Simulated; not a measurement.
# Preparing Al2O3 (R-3c) as a host crystal, part 2 of 3

Aim: the runs on the perfect crystal Al2O3 (R-3c) that a defect calculation needs first.

Plane-wave PAW DFT, PBEsol; relaxation of the defect-free supercell in its symmetry; PAW set soft_1 (the session's first sound run).

So far: Set-up; Defect free supercell relaxed in its symmetry.

## 3. Defect free supercell relaxed from displaced atoms

This step: plane-wave PAW DFT, PBEsol; relaxation of the defect-free supercell from random displacements, a test of the host's stability; PAW set soft_1.

Input file pristine.rattled/input.yaml:

```yaml
crystal:
  lattice:
    - [4.7733053271, 2.7558691155, 8.6752450701]
    - [-4.7733053271, 2.7558691155, 8.6752450701]
    - [0.0, -5.5117382311, 8.6752450701]
  atoms:
    - { symbol: Al, position: [0.3239765989, 0.3239765989, 0.3239765989] }
    - { symbol: Al, position: [0.4260234011, 0.4260234011, 0.4260234011] }
    - { symbol: Al, position: [0.0739765989, 0.0739765989, 0.0739765989] }
    - { symbol: Al, position: [0.1760234011, 0.1760234011, 0.1760234011] }
    - { symbol: O, position: [0.2220841528, 0.0279158472, 0.375] }
    - { symbol: O, position: [0.4720841528, 0.125, 0.2779158472] }
    - { symbol: O, position: [0.0279158472, 0.375, 0.2220841528] }
    - { symbol: O, position: [0.375, 0.2220841528, 0.0279158472] }
    - { symbol: O, position: [0.125, 0.2779158472, 0.4720841528] }
    - { symbol: O, position: [0.2779158472, 0.4720841528, 0.125] }
    - { symbol: Al, position: [0.3239765989, 0.3239765989, 0.8239765989] }
    - { symbol: Al, position: [0.4260234011, 0.4260234011, 0.9260234011] }
    - { symbol: Al, position: [0.0739765989, 0.0739765989, 0.5739765989] }
    - { symbol: Al, position: [0.1760234011, 0.1760234011, 0.6760234011] }
    - { symbol: O, position: [0.2220841528, 0.0279158472, 0.875] }
    - { symbol: O, position: [0.4720841528, 0.125, 0.7779158473] }
    - { symbol: O, position: [0.0279158472, 0.375, 0.7220841528] }
    - { symbol: O, position: [0.375, 0.2220841528, 0.5279158472] }
    - { symbol: O, position: [0.125, 0.2779158472, 0.9720841528] }
    - { symbol: O, position: [0.2779158472, 0.4720841528, 0.625] }
    - { symbol: Al, position: [0.3239765989, 0.8239765989, 0.3239765989] }
    - { symbol: Al, position: [0.4260234011, 0.9260234011, 0.4260234011] }
    - { symbol: Al, position: [0.0739765989, 0.5739765989, 0.0739765989] }
    - { symbol: Al, position: [0.1760234011, 0.6760234011, 0.1760234011] }
    - { symbol: O, position: [0.2220841528, 0.5279158472, 0.375] }
    - { symbol: O, position: [0.4720841528, 0.625, 0.2779158472] }
    - { symbol: O, position: [0.0279158472, 0.875, 0.2220841528] }
    - { symbol: O, position: [0.375, 0.7220841528, 0.0279158472] }
    - { symbol: O, position: [0.125, 0.7779158473, 0.4720841528] }
    - { symbol: O, position: [0.2779158472, 0.9720841528, 0.125] }
    - { symbol: Al, position: [0.3239765989, 0.8239765989, 0.8239765989] }
    - { symbol: Al, position: [0.4260234011, 0.9260234011, 0.9260234011] }
    - { symbol: Al, position: [0.0739765989, 0.5739765989, 0.5739765989] }
    - { symbol: Al, position: [0.1760234011, 0.6760234011, 0.6760234011] }
    - { symbol: O, position: [0.2220841528, 0.5279158472, 0.875] }
    - { symbol: O, position: [0.4720841528, 0.625, 0.7779158473] }
    - { symbol: O, position: [0.0279158472, 0.875, 0.7220841528] }
    - { symbol: O, position: [0.375, 0.7220841528, 0.5279158472] }
    - { symbol: O, position: [0.125, 0.7779158473, 0.9720841528] }
    - { symbol: O, position: [0.2779158472, 0.9720841528, 0.625] }
    - { symbol: Al, position: [0.8239765989, 0.3239765989, 0.3239765989] }
    - { symbol: Al, position: [0.9260234011, 0.4260234011, 0.4260234011] }
    - { symbol: Al, position: [0.5739765989, 0.0739765989, 0.0739765989] }
    - { symbol: Al, position: [0.6760234011, 0.1760234011, 0.1760234011] }
    - { symbol: O, position: [0.7220841528, 0.0279158472, 0.375] }
    - { symbol: O, position: [0.9720841528, 0.125, 0.2779158472] }
    - { symbol: O, position: [0.5279158472, 0.375, 0.2220841528] }
    - { symbol: O, position: [0.875, 0.2220841528, 0.0279158472] }
    - { symbol: O, position: [0.625, 0.2779158472, 0.4720841528] }
    - { symbol: O, position: [0.7779158473, 0.4720841528, 0.125] }
    - { symbol: Al, position: [0.8239765989, 0.3239765989, 0.8239765989] }
    - { symbol: Al, position: [0.9260234011, 0.4260234011, 0.9260234011] }
    - { symbol: Al, position: [0.5739765989, 0.0739765989, 0.5739765989] }
    - { symbol: Al, position: [0.6760234011, 0.1760234011, 0.6760234011] }
    - { symbol: O, position: [0.7220841528, 0.0279158472, 0.875] }
    - { symbol: O, position: [0.9720841528, 0.125, 0.7779158473] }
    - { symbol: O, position: [0.5279158472, 0.375, 0.7220841528] }
    - { symbol: O, position: [0.875, 0.2220841528, 0.5279158472] }
    - { symbol: O, position: [0.625, 0.2779158472, 0.9720841528] }
    - { symbol: O, position: [0.7779158473, 0.4720841528, 0.625] }
    - { symbol: Al, position: [0.8239765989, 0.8239765989, 0.3239765989] }
    - { symbol: Al, position: [0.9260234011, 0.9260234011, 0.4260234011] }
    - { symbol: Al, position: [0.5739765989, 0.5739765989, 0.0739765989] }
    - { symbol: Al, position: [0.6760234011, 0.6760234011, 0.1760234011] }
    - { symbol: O, position: [0.7220841528, 0.5279158472, 0.375] }
    - { symbol: O, position: [0.9720841528, 0.625, 0.2779158472] }
    - { symbol: O, position: [0.5279158472, 0.875, 0.2220841528] }
    - { symbol: O, position: [0.875, 0.7220841528, 0.0279158472] }
    - { symbol: O, position: [0.625, 0.7779158473, 0.4720841528] }
    - { symbol: O, position: [0.7779158473, 0.9720841528, 0.125] }
    - { symbol: Al, position: [0.8239765989, 0.8239765989, 0.8239765989] }
    - { symbol: Al, position: [0.9260234011, 0.9260234011, 0.9260234011] }
    - { symbol: Al, position: [0.5739765989, 0.5739765989, 0.5739765989] }
    - { symbol: Al, position: [0.6760234011, 0.6760234011, 0.6760234011] }
    - { symbol: O, position: [0.7220841528, 0.5279158472, 0.875] }
    - { symbol: O, position: [0.9720841528, 0.625, 0.7779158473] }
    - { symbol: O, position: [0.5279158472, 0.875, 0.7220841528] }
    - { symbol: O, position: [0.875, 0.7220841528, 0.5279158472] }
    - { symbol: O, position: [0.625, 0.7779158473, 0.9720841528] }
    - { symbol: O, position: [0.7779158473, 0.9720841528, 0.625] }
basis:
  ecutwfc: 420
  xc_grid: 2
hamiltonian:
  xc: pbesol
  pseudopotentials: { kind: paw, paw: { folder: soft_1 }, xc_functional: pbe }
kpoints:
  mp_grid: { grid: [1, 1, 1] }
scf:
  occupations: { method: fermi_dirac, width: 0.01 }
  max_iter: 100
  lower_state_search: "off"
output:
  forces: true
relax:
  f_tol: 0.015
  max_steps: 120
  random_displacement: { amplitude: 0.06, seed: 3719 }
checkpoint:
  write: "../pristine.rattled.run"
  compress: false
  write_wavefunctions: false
  write_every: 100000
```

Command:

```bash
dft run input.yaml --threads 8 --pin off --max-ram 18841MiB --backend cpu --events-out ev --progress --plain --runs-dir out
```

Numbers of over 12 decimals in the logs are rounded to 6 here.

The log of the run:

```text
[...]
Crystal: 80 atoms, lattice volume = 684.717 Å³
Basis set: ecut = 420 eV, 13355 PW (Γ), exchange–correlation on 144×144×144 points (8 copies of the dense FFT grid, shifted against one another)
Bands: 272, of which v1, the nominal top of the filled ones, is band 192 counted from 1 (191 counted from 0)
Symmetry: 1 space group operations
k-points: 1
[...]
SCF iter   1: F=—  HF=-43854.680420 eV  |F-HF|=—  |Δ(HF+E_count)|=         —  Δρ=1.19e-1  dr2=9.30e1  ethr=3.10e-3  ⟨swp⟩=6.0  Hψ=1156  notcnv=0  defer=46
[...]
SCF iter   9: F=-43827.999484 eV  HF=-43827.999484 eV  |F-HF|=1.65e-8  |Δ(HF+E_count)|=   1.51e-6  Δρ=4.80e-6  dr2=8.79e-8  ethr=1.46e-9  ⟨swp⟩=4.0  Hψ=738  notcnv=0
SCF 1 converged in 9 iterations: F = -43827.999484 eV  dr2 = 8.79e-8
[...]
relax step   1: F+E_penalty+E_count = -43827.99948371 eV  Δ(F+E_penalty+E_count) = +0.000e0 eV  max|allowed force component| = 2.102e0 eV/Å  Δτ_max = 0.0000 Å  (9 SCF iters, dr2 threshold 5.63e-6 eV, accepted)
[...]
relax step   2: F+E_penalty+E_count = -43829.63837510 eV  Δ(F+E_penalty+E_count) = -1.639e0 eV  max|allowed force component| = 1.305e0 eV/Å  Δτ_max = 0.0498 Å  (5 SCF iters, dr2 threshold 1.00e-4 eV, accepted)
relax step   3: F+E_penalty+E_count = -43830.69728443 eV  Δ(F+E_penalty+E_count) = -1.059e0 eV  max|allowed force component| = 1.482e-2 eV/Å  Δτ_max = 0.0654 Å  (5 SCF iters, dr2 threshold 1.00e-4 eV, accepted)
iter 1 solved again at ethr=6.57e-9 eV; its pass at ethr=3.10e-3 eV (dr2=2.52e-5 eV) is discarded
[...]
SCF iter   4: F=-43830.697294 eV  HF=-43830.697294 eV  |F-HF|=2.04e-8  |Δ(HF+E_count)|=   6.58e-8  Δρ=2.77e-6  dr2=3.41e-8  ethr=2.60e-11  ⟨swp⟩=3.0  Hψ=950  notcnv=0
SCF 4 converged in 4 iterations: F = -43830.697294 eV  dr2 = 3.41e-8
relax step   4: F+E_penalty+E_count = -43830.69729423 eV  Δ(F+E_penalty+E_count) = -9.806e-6 eV  max|allowed force component| = 1.474e-2 eV/Å  Δτ_max = 0.0000 Å  (4 SCF iters, accepted)
SCF converged after 4 iterations
Free energy (F): -43830.697294 eV
[...]
Internal energy: -43830.697294 eV  (E = F + TS)
E sigma→0 (E₀):  -43830.697294 eV
Fermi energy:    10.533661 eV
[...]
--- Forces (eV/Å), atoms counted from 1 ---
  atom   1  Al     0.00000728    -0.00016121     0.00869323
  atom   2  Al     0.00201935    -0.00939393    -0.00090652
  atom   3  Al     0.00090346     0.00428219     0.01443389
  atom   4  Al     0.00302371     0.00090135     0.00653414
  atom   5  O     -0.00031154     0.00130411     0.00111519
  atom   6  O      0.00204873     0.00775164    -0.00219142
  atom   7  O     -0.00330836     0.00206134     0.00201825
  atom   8  O      0.00776816    -0.00421377     0.00037207
  atom   9  O      0.00040425    -0.00484232    -0.00472681
  atom  10  O      0.00426381     0.00220136    -0.00475403
  atom  11  Al    -0.00293114    -0.00626267     0.00375843
  atom  12  Al    -0.00080608     0.00758830     0.00133772
  atom  13  Al    -0.00858484     0.00053449    -0.00343766
  atom  14  Al    -0.00077816     0.00362792     0.01275325
  atom  15  O      0.00171699     0.00085275    -0.00538229
  atom  16  O      0.00249020    -0.00631271     0.00052806
  atom  17  O     -0.00271216    -0.00079507    -0.00918637
  atom  18  O     -0.00636388    -0.00690607    -0.00365819
  atom  19  O      0.00204222    -0.00405083     0.00152370
  atom  20  O      0.00375903     0.00566850     0.00343519
  atom  21  Al    -0.00354899     0.01473571    -0.00997219
  atom  22  Al     0.00818350     0.00604876    -0.01128949
  atom  23  Al    -0.00022642     0.00543833     0.00419117
  atom  24  Al    -0.00314285    -0.01168543     0.00098850
  atom  25  O      0.00223713     0.00030513    -0.00190669
  atom  26  O     -0.00663890    -0.00107539    -0.00360273
  atom  27  O      0.00490995     0.00460143    -0.00207736
  atom  28  O      0.00138732     0.00469094     0.00263504
  atom  29  O      0.00780435     0.00598757     0.00440242
  atom  30  O      0.00279935    -0.00061199    -0.00162683
  atom  31  Al     0.00254534     0.01158064     0.00408015
  atom  32  Al    -0.00063475    -0.00129972     0.00324188
  atom  33  Al    -0.00714825    -0.00648954     0.00437762
  atom  34  Al     0.00657938     0.00161046    -0.00426190
  atom  35  O     -0.01131526    -0.00147409    -0.00785665
  atom  36  O      0.00192333    -0.00476237     0.00333641
  atom  37  O      0.00431596    -0.00018698    -0.00133772
  atom  38  O      0.00216295    -0.00474486    -0.00183529
  atom  39  O     -0.00256901     0.00235605    -0.00424841
  atom  40  O     -0.00406872    -0.00148746     0.00044554
[...]
atom  69  O      0.00678824    -0.00374131     0.00422400
  atom  70  O     -0.00194902    -0.00129753    -0.00441327
  atom  71  Al     0.00169864     0.00663591    -0.00400161
  atom  72  Al    -0.00139536    -0.00188944    -0.00938376
  atom  73  Al     0.00506636     0.00295284    -0.00087472
  atom  74  Al    -0.00061185    -0.00802698    -0.00460438
  atom  75  O     -0.00424466     0.00287318     0.00065263
  atom  76  O      0.00276775     0.00127245    -0.00466784
  atom  77  O     -0.00127545    -0.00996144     0.00206036
  atom  78  O      0.00146415     0.00014636     0.00013935
  atom  79  O      0.00133498    -0.00451174    -0.00316550
  atom  80  O     -0.00231022     0.00407253    -0.00361893
  max |Σ_I F_I| component: 1.05e-5 eV/Å
--- Relaxed structure (4 steps of the walk, 4 accepted, 0 SCFs on fresh bases) ---
  F+E_penalty+E_count = -43830.69729423 eV   max|allowed force component| = 1.474e-2 eV/Å
  atoms:
    - { symbol: Al, position: [0.323851, 0.324740, 0.323473] }
    - { symbol: Al, position: [0.426049, 0.426829, 0.425446] }
    - { symbol: Al, position: [0.073779, 0.074665, 0.073463] }
    - { symbol: Al, position: [0.175932, 0.176714, 0.175493] }
    - { symbol: O, position: [0.221829, 0.028824, 0.374544] }
    - { symbol: O, position: [0.471789, 0.125766, 0.277659] }
    - { symbol: O, position: [0.028016, 0.375658, 0.221454] }
    - { symbol: O, position: [0.374843, 0.222729, 0.027568] }
    - { symbol: O, position: [0.124938, 0.278847, 0.471468] }
    - { symbol: O, position: [0.277931, 0.472716, 0.124567] }
    - { symbol: Al, position: [0.323893, 0.324720, 0.823376] }
    - { symbol: Al, position: [0.425844, 0.426774, 0.925619] }
    - { symbol: Al, position: [0.073930, 0.074667, 0.573510] }
    - { symbol: Al, position: [0.175944, 0.176780, 0.675551] }
    - { symbol: O, position: [0.221873, 0.028810, 0.874528] }
    - { symbol: O, position: [0.471867, 0.125804, 0.777479] }
    - { symbol: O, position: [0.028037, 0.375768, 0.721438] }
    - { symbol: O, position: [0.374991, 0.222704, 0.527517] }
    - { symbol: O, position: [0.124927, 0.278818, 0.971348] }
    - { symbol: O, position: [0.277945, 0.472733, 0.624481] }
    - { symbol: Al, position: [0.323856, 0.824669, 0.323664] }
    - { symbol: Al, position: [0.425901, 0.926883, 0.425637] }
    - { symbol: Al, position: [0.073810, 0.574622, 0.073584] }
    - { symbol: Al, position: [0.176016, 0.676799, 0.175479] }
    - { symbol: O, position: [0.221886, 0.528893, 0.374450] }
    - { symbol: O, position: [0.471959, 0.625740, 0.277597] }
    - { symbol: O, position: [0.027935, 0.875734, 0.221490] }
    - { symbol: O, position: [0.374952, 0.722669, 0.027579] }
    - { symbol: O, position: [0.124818, 0.778868, 0.471520] }
    - { symbol: O, position: [0.277971, 0.972651, 0.124568] }
    - { symbol: Al, position: [0.323863, 0.824637, 0.823562] }
    - { symbol: Al, position: [0.425930, 0.926837, 0.925533] }
    - { symbol: Al, position: [0.073972, 0.574709, 0.573388] }
    - { symbol: Al, position: [0.175832, 0.676843, 0.675673] }
    - { symbol: O, position: [0.221913, 0.528810, 0.874548] }
    - { symbol: O, position: [0.471830, 0.625764, 0.777543] }
    - { symbol: O, position: [0.027956, 0.875790, 0.721542] }
    - { symbol: O, position: [0.374849, 0.722750, 0.527612] }
    - { symbol: O, position: [0.124919, 0.778792, 0.971545] }
    - { symbol: O, position: [0.277985, 0.972663, 0.624572] }
    - { symbol: Al, position: [0.823951, 0.324755, 0.323335] }
    - { symbol: Al, position: [0.925933, 0.426725, 0.425616] }
    - { symbol: Al, position: [0.573823, 0.074714, 0.073480] }
    - { symbol: Al, position: [0.675892, 0.176769, 0.175612] }
    - { symbol: O, position: [0.721854, 0.028825, 0.374533] }
    - { symbol: O, position: [0.971867, 0.125766, 0.277523] }
    - { symbol: O, position: [0.527990, 0.375786, 0.221401] }
    - { symbol: O, position: [0.874859, 0.222680, 0.027558] }
    - { symbol: O, position: [0.625026, 0.278828, 0.471388] }
    - { symbol: O, position: [0.778045, 0.472684, 0.124408] }
    - { symbol: Al, position: [0.823686, 0.324730, 0.823523] }
    - { symbol: Al, position: [0.925997, 0.426760, 0.925384] }
    - { symbol: Al, position: [0.573908, 0.074728, 0.573463] }
    - { symbol: Al, position: [0.675995, 0.176854, 0.675482] }
    - { symbol: O, position: [0.721830, 0.028832, 0.874534] }
    - { symbol: O, position: [0.971901, 0.125706, 0.777671] }
    - { symbol: O, position: [0.527941, 0.375757, 0.721462] }
    - { symbol: O, position: [0.874972, 0.222702, 0.527596] }
    - { symbol: O, position: [0.624816, 0.278776, 0.971472] }
    - { symbol: O, position: [0.777980, 0.472681, 0.624532] }
    - { symbol: Al, position: [0.823905, 0.824673, 0.323456] }
    - { symbol: Al, position: [0.925935, 0.926804, 0.425567] }
    - { symbol: Al, position: [0.573992, 0.574766, 0.073414] }
    - { symbol: Al, position: [0.675947, 0.676838, 0.175570] }
    - { symbol: O, position: [0.721907, 0.528761, 0.374517] }
    - { symbol: O, position: [0.971787, 0.625716, 0.277623] }
    - { symbol: O, position: [0.527999, 0.875752, 0.221457] }
    - { symbol: O, position: [0.874896, 0.722675, 0.027650] }
    - { symbol: O, position: [0.624886, 0.778870, 0.471397] }
    - { symbol: O, position: [0.777986, 0.972715, 0.124538] }
    - { symbol: Al, position: [0.823833, 0.824757, 0.823566] }
    - { symbol: Al, position: [0.925989, 0.926808, 0.925625] }
    - { symbol: Al, position: [0.573811, 0.574749, 0.573504] }
    - { symbol: Al, position: [0.676006, 0.676854, 0.675472] }
    - { symbol: O, position: [0.721845, 0.528793, 0.874488] }
    - { symbol: O, position: [0.971825, 0.625800, 0.777639] }
    - { symbol: O, position: [0.528024, 0.875783, 0.721355] }
    - { symbol: O, position: [0.874936, 0.722680, 0.527567] }
    - { symbol: O, position: [0.624903, 0.778892, 0.971421] }
    - { symbol: O, position: [0.778022, 0.972683, 0.624551] }
```

Run time: 8.9 s. Hardware: 8 threads of Arm Neoverse V1, shared host; peak memory 0.94 GiB; 60 s of CPU time.

The steps of the relaxation:

```csv
step,energy less that of the first step (eV),largest force component (eV/Å)
1,0.0000,2.1016
2,-1.6389,1.3053
3,-2.6978,0.0148
4,-2.6978,0.0147
```

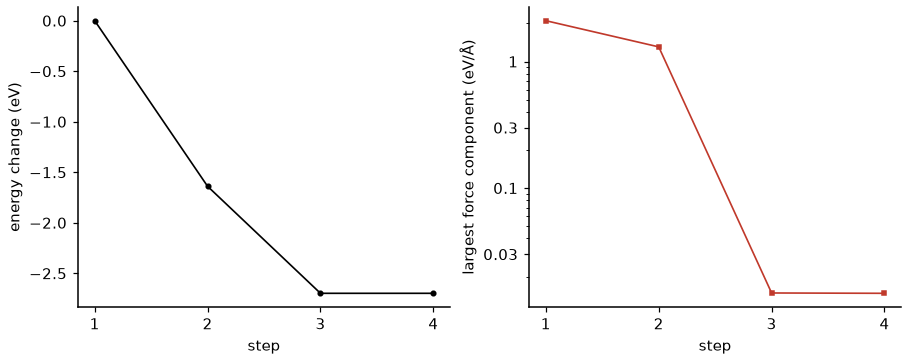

Energy and largest force along the relaxation.

The relaxation ends 34 meV an atom lower than the displaced start, with a largest force component of 0.015 eV/Å.

## 4. Host on a dense mesh

This step: plane-wave PAW DFT, PBEsol; single point of the defect-free host, a test of the k-point sampling; PAW set soft_1.

System of this step: Al2O3 (R-3c). It takes space group R-3c (No. 167, trigonal). The conventional cell has a = 4.773 Å, b = 4.773 Å, c = 13.013 Å, α = 90.00°, β = 90.00°, γ = 120.00°. Nearest to Al lie 6 O at 1.86 to 1.97 Å. Nearest to O lie 4 Al at 1.86 to 1.97 Å. Farther neighbours and most contacts between anions are not listed.

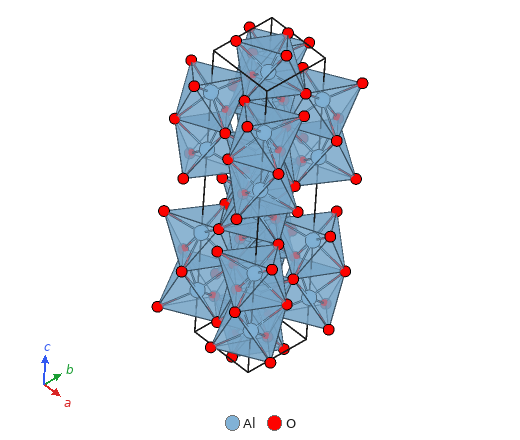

The cell of this step (aluminium light blue, oxygen red). Some periodic images of atoms are drawn too.

Input file dense/input.yaml:

```yaml
crystal:
  lattice:
    - [2.3866526636, 1.3779345578, 4.3376225351]
    - [-2.3866526636, 1.3779345578, 4.3376225351]
    - [0.0, -2.7558691155, 4.3376225351]
  atoms:
    - { symbol: Al, position: [0.6479531978, 0.6479531978, 0.6479531978] }
    - { symbol: Al, position: [0.8520468022, 0.8520468022, 0.8520468022] }
    - { symbol: Al, position: [0.1479531978, 0.1479531978, 0.1479531978] }
    - { symbol: Al, position: [0.3520468022, 0.3520468022, 0.3520468022] }
    - { symbol: O, position: [0.4441683055, 0.0558316945, 0.75] }
    - { symbol: O, position: [0.9441683055, 0.25, 0.5558316945] }
    - { symbol: O, position: [0.0558316945, 0.75, 0.4441683055] }
    - { symbol: O, position: [0.75, 0.4441683055, 0.0558316945] }
    - { symbol: O, position: [0.25, 0.5558316945, 0.9441683055] }
    - { symbol: O, position: [0.5558316945, 0.9441683055, 0.25] }
basis:
  ecutwfc: 420
  xc_grid: 2
hamiltonian:
  xc: pbesol
  pseudopotentials: { kind: paw, paw: { folder: soft_1 }, xc_functional: pbe }
kpoints:
  mp_grid: { grid: [7, 7, 7] }
scf:
  occupations: { method: fermi_dirac, width: 0.01 }
  max_iter: 100
  lower_state_search: "off"
checkpoint:
  write: "../dense.run"
  compress: false
  write_wavefunctions: false
  write_every: 100000
```

The log of the run:

```text
[...]
Crystal: 10 atoms, lattice volume = 85.590 Å³
Basis set: ecut = 420 eV, 1653 PW (Γ), exchange–correlation on 72×72×72 points (8 copies of the dense FFT grid, shifted against one another)
Bands: 34, of which v1, the nominal top of the filled ones, is band 24 counted from 1 (23 counted from 0)
Symmetry: 12 space group operations
[...]
k-points: 44 of 343
[...]
SCF iter   1: F=—  HF=-5482.115157 eV  |F-HF|=—  |Δ(HF+E_count)|=         —  Δρ=1.18e-1  dr2=1.13e1  ethr=3.10e-3  ⟨swp⟩=6.9  Hψ=7317  notcnv=0  defer=7
[...]
SCF iter   5: F=—  HF=-5478.895588 eV  |F-HF|=—  |Δ(HF+E_count)|=   6.69e-4  Δρ=1.56e-4  dr2=2.78e-5  ethr=1.69e-6  ⟨swp⟩=2.1  Hψ=2425  notcnv=0  defer=121
automatic band count: iteration 5 solves 33 bands in place of 34: the levels show a gap, and the empty bands left out lie too high to hold charge; the band table lists the bands solved (type scf.n_extra_bands for more)
SCF iter   6: F=—  HF=-5478.895608 eV  |F-HF|=—  |Δ(HF+E_count)|=   1.99e-5  Δρ=4.07e-5  dr2=1.59e-6  ethr=5.78e-8  ⟨swp⟩=2.6  Hψ=2687  notcnv=0  defer=121
SCF iter   7: F=-5478.895609 eV  HF=-5478.895609 eV  |F-HF|=5.22e-9  |Δ(HF+E_count)|=   7.93e-7  Δρ=4.66e-6  dr2=1.38e-8  ethr=2.08e-10  ⟨swp⟩=3.0  Hψ=3417  notcnv=0
SCF 1 converged in 7 iterations: F = -5478.895609 eV  dr2 = 1.38e-8
[...]
SCF converged after 7 iterations
Free energy (F): -5478.895609 eV
[...]
Internal energy: -5478.895609 eV  (E = F + TS)
E sigma→0 (E₀):  -5478.895609 eV
Fermi energy:    10.526876 eV
[...]
```

The job ended after 1 s (8 threads; peak memory 0.49 GiB; 6.7 s of CPU time).

[end of part 2 of 3]

[Logs are printed without paths, hosts, clocks, repeated set-up lines and the standing remarks that a program may print on its own settings, such as how far it seeks lower states.]

[Hosts, paths, dates, database ids (printed as entryN), source tags and the programs' standing remarks are cut or masked in the printed files.]

[Runs of the host that timed out are not shown.]

[For some hosts the program warned that the k-mesh of the response run may be too coarse for force constants and the static dielectric constant; such warnings are not always shown.]
